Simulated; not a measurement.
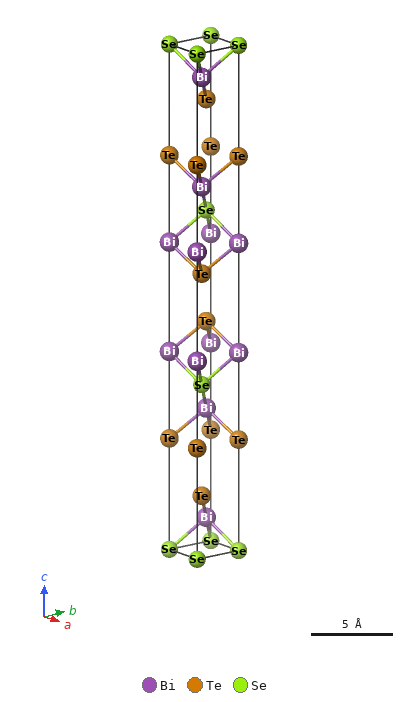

Fig. 1: The input geometry (ball-and-stick view of the cell 3 times as large as that of the calculation, set on its symmetry axes, seen slightly off an axis). Near neighbours in the crystal (not all of them lie inside the picture): Bi has 3 Se at 3.11 Å and 3 Te at 3.05 Å; Te has 3 Bi at 3.05 Å; Se has 6 Bi at 3.11 Å.

Run report: Bi$_{2}$Te$_{2}$Se, single-point calculation (part 1 of 2)

- system: Bi$_{2}$Te$_{2}$Se (5 atoms in the cell)
- method: DFT, dielectric-dependent PBE0 (fraction 1/eps_inf of PBE), plane waves, PAW, no spin polarisation

The structure derives from a Materials Project entry. The geometry comes from this level: r2SCAN.

### Input file
```yaml
crystal:
  lattice:
    - [2.1626508005, 1.2486070218, 10.5954946353]
    - [-2.1626508005, 1.2486070218, 10.5954946353]
    - [0.0, -2.4972140437, 10.5954946353]
  atoms:
    - { symbol: Bi, position: [0.6081876661, 0.6081876661, 0.6081876661] }
    - { symbol: Bi, position: [0.3918123339, 0.3918123339, 0.3918123339] }
    - { symbol: Te, position: [0.2197648597, 0.2197648597, 0.2197648597] }
    - { symbol: Te, position: [0.7802351403, 0.7802351403, 0.7802351403] }
    - { symbol: Se, position: [0.0, 0.0, 0.0] }
  host: atoms
kpoints:
  mp_grid: { grid: [4, 4, 4] }
  band_path:
    path:
      - [0.0, 0.0, 0.0]
      - [0.5, 0.5, 0.5]
      - [0.8240753197, 0.1759246803, 0.5]
      - [0.5, -0.1759246803, 0.1759246803]
      - [0.5, 0.0, 0.0]
      - [0.3379623401, -0.3379623401, 0.0]
      - [0.6620376599, 0.0, 0.3379623401]
      - [0.5, 0.0, 0.5]
    npoints: 1
hamiltonian:
  xc:
    exchange: pbe
    correlation: pbe
    exx: { coeff: inverse_dielectric }
scf:
  occupations: { method: fixed }
  n_extra_bands: 5
output:
  forces: true
  stress: true
  eigenvalues: true
  write_density: true
  write_potential: true
  elf: true
  volumetric_format: npy
```

Hardware: 4 threads of Arm Neoverse V1, 24 GiB of memory available, shared host.

Launch command:
```bash
dft run input.yaml --threads 4 --pin off --max-ram 9216MiB --backend cpu --events-out ev --progress --plain --runs-dir out
```

### Output
```
Warning: output.stress: scf.convergence.dr2_threshold = 1e-7 eV (the SCF's general default) is looser than the 5e-10 eV advised for a printed stress (1e-10 eV for each atom of the cell: 5). What an SCF threshold leaves in a stress goes as its square root, and in the free energy as the threshold itself, and one threshold admits the most on a small cell: of the crystals measured, under no hybrid functional and no lock of the moments, on runs that ended without the residual-converged pass, on stresses that held no estimate of that error, the worst erred by over 100 MPa in a component at 1e-7 eV an atom and by under 5 at 1e-10. Set scf.convergence.dr2_threshold to 5e-10 eV or tighter. The threshold is an SCF's pass mark: one that does not reach it within its budget of iterations ends unconverged, or closes short of it on a stop that the run arms, and scf.convergence.dr2_threshold's page says what that costs each kind of run
Warning: output.stress: scf.exx.energy_threshold = 1e-6 eV is looser than the 5e-8 eV advised for a stress under a hybrid functional (1e-8 eV for each atom of the cell: 5). Every SCF of the exchange loop can meet its threshold on dr2 while the loop round them stops early: no threshold on dr2 bounds what that leaves in the stress. Set scf.exx.energy_threshold to 5e-8 eV or tighter. The threshold is the loop's pass mark: a loop that does not reach it within its budget of cycles ends unconverged, and scf.exx.energy_threshold's page has the law
basis.fft_grid_basis auto: the FFT boxes are laid along the combinations [[1, -1, 0], [0, 1, 0], [0, -1, 1]] of the cell's own vectors, 4.325, 10.886 and 4.325 Å long. The dense box has 30×75×30 points. Along the cell's own vectors, as sized, it would have 75×75×75, 6.25 times as many. Of the 12 symmetry operations that the crystal satisfies within crystal.symmetry.tolerance (time reversal apart; of a slab, those that keep its plane) the dense box along the cell's own vectors carries 12, and the one as laid loses 8 of those. basis.fft_grid_basis: typed keeps the cell's own vectors: state it where this run's energies or levels are differenced outside the engine with another run's, or held beside a run that keeps those vectors. Those combinations have planes normal to reciprocal vector 3, as the cell's own vectors have. Each planar average written beside output.write_density, output.write_potential has a row for each plane of the box: 30. The volumetric files lie along those combinations, not along the cell's own vectors: a cube or XSF file states them, and fields.json those of NumPy files.
scf.n_extra_bands = 5 over 39 filled bands (N_el = 78.0): the run solves 44 bands
the fraction of exact exchange is that of a crystal of Bi2Te2Se1
Engine: dft, aarch64-unknown-linux-gnu
Pseudopotentials: kind: paw
Pseudopotential: Bi, paw, valence charge 15, recommended cutoff 420 eV (normal), Bi.paw
Pseudopotential: Te, paw, valence charge 16, recommended cutoff 420 eV (normal), Te.paw
Pseudopotential: Se, paw, valence charge 16, recommended cutoff 420 eV (normal), Se.paw
Functional definition: unnamed
  parameter a_1 = 0.25
  exchange = (1 - a_1)*pbe_x + a_1*exact_x
  correlation = pbe_c
  a weight of exact exchange comes from the crystal, and the text's number only plans the run
Solving k-mesh 4×4×4 for the fraction of exact exchange
ε∞ on k-mesh 4×4×4 of a primitive cell, without crystal.supercell, crystal.defects and total_charge: xx 23.6573, yy 23.6573, zz 12.9081; 3/Tr ε∞, of that cell with its empty space = 0.04981505001817814; solved inside the basis of its states, on 14×14×14 points, each entry to 0.1494, at a least direct gap of 0.474 eV
davidson cushion auto → on  (no smearing: the cushion is to keep the highest requested band from converging to the state above it; pin scf.eigensolver.cushion to override)
Crystal: 5 atoms, lattice volume = 171.666 Å³
Basis set: ecut = 420 eV, 3383 PW (Γ), FFT grids on a1−a2, a2, −a2+a3, exchange–correlation on 60×150×60 points (8 copies of the dense FFT grid, shifted against one another)
Bands: 44, of which v1, the nominal top of the filled ones, is band 39 counted from 1 (38 counted from 0)
Symmetry: 12 space group operations
Space group: R-3m (ITA 166), of the structure as read, at distance tolerance 5.6e-5 Å
k-points: 13 of 64
Non-local potential: Bi, projectors of the file, l = 0: 2, l = 1: 2, l = 2: 2, l = 3: 2
Non-local potential: Te, projectors of the file, l = 0: 2, l = 1: 2, l = 2: 2, l = 3: 2
Non-local potential: Se, projectors of the file, l = 0: 2, l = 1: 2, l = 2: 3, l = 3: 1
PAW form: soft (Blöchl's): semilocal exchange-correlation on the pseudo side does not see the compensation charge
PAW frozen core: Bi, regenerated for the run's functional, and the local potential with it (the file was generated under x = pbe(κ = 0.804, μ = 0.2195149727645171), c = pbe(β = 0.06672455060314922))
PAW frozen core: Te, regenerated for the run's functional, and the local potential with it (the file was generated under x = pbe(κ = 0.804, μ = 0.2195149727645171), c = pbe(β = 0.06672455060314922))
PAW frozen core: Se, regenerated for the run's functional, and the local potential with it (the file was generated under x = pbe(κ = 0.804, μ = 0.2195149727645171), c = pbe(β = 0.06672455060314922))
PAW one-centre angular grid: Bi, 590 points (default); XC on 64 Gauss nodes
PAW one-centre angular grid: Te, 590 points (default); XC on 64 Gauss nodes
PAW one-centre angular grid: Se, 590 points (default); XC on 64 Gauss nodes
Initial density: superposition of atomic densities (neutral atoms: chi_scale 0, normalization atom), corrected by the library's trained network
Initial wavefunctions: pseudopotential atomic-orbital guess
Functional: x = pbe(κ = 0.804, μ = 0.2195149727645171), c = pbe(β = 0.06672455060314922), warm-up for x = 0.9501849499818219 pbe(κ = 0.804, μ = 0.2195149727645171) + 0.04981505001817814 exact, c = pbe(β = 0.06672455060314922)
SCF iter   1: F=—  HF=-44223.607290 eV  |F-HF|=—  |Δ(HF+E_count)|=         —  Δρ=9.87e-4  dr2=2.72e-3  ethr=1.77e-3  ⟨swp⟩=6.6  Hψ=2266  notcnv=0
preconditioner: auto → none  [insulator: Δε(μ)=0.469 eV  Ē_g=7.739 eV  n_scr=44 (ndim 8)  ℏωp=15.0 eV  f_vac=0.052]
SCF iter   2: F=—  HF=-44223.612181 eV  |F-HF|=—  |Δ(HF+E_count)|=   4.89e-3  Δρ=9.10e-4  dr2=1.52e-2  ethr=3.49e-6  ⟨swp⟩=5.3  Hψ=2247  notcnv=0  defer=3
SCF iter   3: F=—  HF=-44223.611216 eV  |F-HF|=—  |Δ(HF+E_count)|=   9.64e-4  Δρ=6.10e-4  dr2=4.84e-3  ethr=3.49e-6  ⟨swp⟩=4.2  Hψ=1469  notcnv=0  defer=1
SCF iter   4: F=—  HF=-44223.610932 eV  |F-HF|=—  |Δ(HF+E_count)|=   2.84e-4  Δρ=2.66e-4  dr2=4.01e-4  ethr=3.49e-6  ⟨swp⟩=3.0  Hψ=1291  notcnv=0
iter 5 solved again at ethr=3.68e-8 eV; its pass at ethr=5.14e-7 eV (dr2=2.87e-5 eV) is discarded
SCF iter   5: F=—  HF=-44223.611020 eV  |F-HF|=—  |Δ(HF+E_count)|=   8.78e-5  Δρ=8.58e-5  dr2=2.72e-5  ethr=3.68e-8  ⟨swp⟩=3.1  Hψ=2685  notcnv=0
SCF iter   6: F=-44223.611022 eV  HF=-44223.611023 eV  |F-HF|=4.12e-7  |Δ(HF+E_count)|=   2.87e-6  Δρ=2.98e-5  dr2=1.68e-6  ethr=3.48e-8  ⟨swp⟩=3.1  Hψ=1411  notcnv=0
SCF 1 stopped early in 6 iterations: F = -44223.611022 eV  dr2 = 1.68e-6
  greatest PAW one-centre occupation: 1.000 electrons in one spin orbital (limit 2), on the Se atom at site 4 (counted from 0), in its partial waves of l = 2
Initial density: handed on by an earlier stage of this run
Initial wavefunctions: those handed on with the density
Functional: x = 0.9501849499818219 pbe(κ = 0.804, μ = 0.2195149727645171) + 0.04981505001817814 exact, c = pbe(β = 0.06672455060314922)
Frozen-core exchange: fock
SCF iter   1: F=—  HF=-44225.518745 eV  |F-HF|=—  |Δ(HF+E_count)|=         —  Δρ=1.01e-3  dr2=2.91e-3  ethr=2.16e-8  ⟨swp⟩=9.1  Hψ=3185  notcnv=0
preconditioner: auto → none  [insulator: Δε(μ)=0.652 eV  Ē_g=8.092 eV  n_scr=44 (ndim 8)  ℏωp=15.0 eV  f_vac=0.055]
SCF iter   2: F=—  HF=-44225.518159 eV  |F-HF|=—  |Δ(HF+E_count)|=   5.86e-4  Δρ=5.46e-4  dr2=9.24e-4  ethr=2.16e-8  ⟨swp⟩=6.3  Hψ=2639  notcnv=0  defer=1
SCF iter   3: F=—  HF=-44225.518025 eV  |F-HF|=—  |Δ(HF+E_count)|=   1.33e-4  Δρ=2.36e-4  dr2=8.48e-5  ethr=2.16e-8  ⟨swp⟩=5.0  Hψ=2328  notcnv=0
SCF iter   4: F=—  HF=-44225.518322 eV  |F-HF|=—  |Δ(HF+E_count)|=   2.97e-4  Δρ=1.03e-4  dr2=1.74e-5  ethr=2.16e-8  ⟨swp⟩=4.0  Hψ=1787  notcnv=0
SCF iter   5: F=—  HF=-44225.518320 eV  |F-HF|=—  |Δ(HF+E_count)|=   2.75e-6  Δρ=2.32e-5  dr2=8.35e-7  ethr=2.16e-8  ⟨swp⟩=3.0  Hψ=1336  notcnv=0
SCF iter   6: F=-44225.518320 eV  HF=-44225.518320 eV  |F-HF|=2.65e-8  |Δ(HF+E_count)|=   1.47e-7  Δρ=6.27e-6  dr2=6.85e-8  ethr=8.25e-10  ⟨swp⟩=3.8  Hψ=1597  notcnv=0
SCF 2 converged in 6 iterations: F = -44225.518320 eV  dr2 = 6.85e-8
  Residual-converged pass: ⟨swp⟩=4.0  Hψ=1737  notcnv=0  max |occ|·‖R‖ = 6.6e-6 eV (tolerance 6.7e-6 eV)  dr2=6.89e-8  dr2_onsite=2.18e-9  max |Δocc| = 0.0e0
hybrid outer 1: dexx = +2.565e-4 eV, tail = 4.31e-7 eV
Frozen-core exchange: fock
SCF iter   1: F=—  HF=-44225.518319 eV  |F-HF|=—  |Δ(HF+E_count)|=         —  Δρ=7.42e-6  dr2=7.34e-8  ethr=2.76e-9  ⟨swp⟩=2.2  Hψ=1264  notcnv=0
preconditioner: auto → none  [insulator: Δε(μ)=0.649 eV  Ē_g=8.089 eV  n_scr=44 (ndim 8)  ℏωp=15.0 eV  f_vac=0.055]
SCF iter   2: F=—  HF=-44225.518319 eV  |F-HF|=—  |Δ(HF+E_count)|=   2.57e-8  Δρ=2.62e-6  dr2=7.14e-9  ethr=9.34e-11  ⟨swp⟩=3.5  Hψ=1571  notcnv=0
SCF iter   3: F=-44225.518319 eV  HF=-44225.518319 eV  |F-HF|=1.38e-10  |Δ(HF+E_count)|=   5.11e-9  Δρ=4.85e-7  dr2=5.49e-10  ethr=8.51e-12  ⟨swp⟩=3.0  Hψ=1592  notcnv=0
SCF 3 converged in 3 iterations: F = -44225.518319 eV  dr2 = 5.49e-10
  Residual-converged pass: ⟨swp⟩=3.2  Hψ=1705  notcnv=0  max |occ|·‖R‖ = 6.8e-7 eV (tolerance 7.0e-7 eV)  dr2=5.55e-10  dr2_onsite=7.90e-11  max |Δocc| = 0.0e0
```

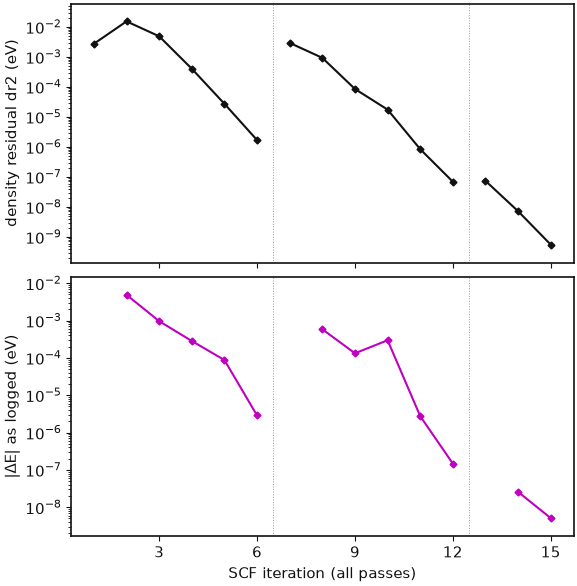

Fig. 2: Convergence of the self-consistent field: density residual dr2 and size of the energy change against the SCF iteration. The run starts with a semilocal functional; after that each stretch between dotted lines is one SCF of the hybrid functional between two exact rebuilds of the exchange operator by the outer loop. Early passes are stopped at a loose threshold. The passes take 6, 6 and 3 iterations.

```
hybrid outer 2: dexx = +2.896e-9 eV, tail = 1.31e-9 eV, Δε = 1.49e-4 eV (about 1.32e-5 eV left of the loop's levels), ΔF = 1.17e-3 eV/Å (tail 3.56e-4)
NSCF: frozen V_eff on 8 k-points
hybrid SCF converged: 2 outer / 9 inner (+6 warm-up), last move |dexx| = 2.90e-9 eV, tail = 1.31e-9 eV
Stability not checked: this state was not tested for a lower state beside it, because the functional holds exact exchange (a hybrid, or Hartree-Fock), whose exchange loop this test does not read (fock_operator; see scf.lower_state_search)
Free energy (F): -44225.518319 eV
Frozen-core exchange: fock
Harris-Foulkes:  -44225.518319 eV  (|F-HF|=1.38e-10)
Internal energy: -44225.518319 eV  (E = F + TS)
E sigma→0 (E₀):  -44225.518319 eV
Fermi energy:    7.827197 eV
```

The run behind this (5 atoms in its input) took 9.1 min (wall time) on 4 threads of Arm Neoverse V1. The machine was shared, and the program was a development build.
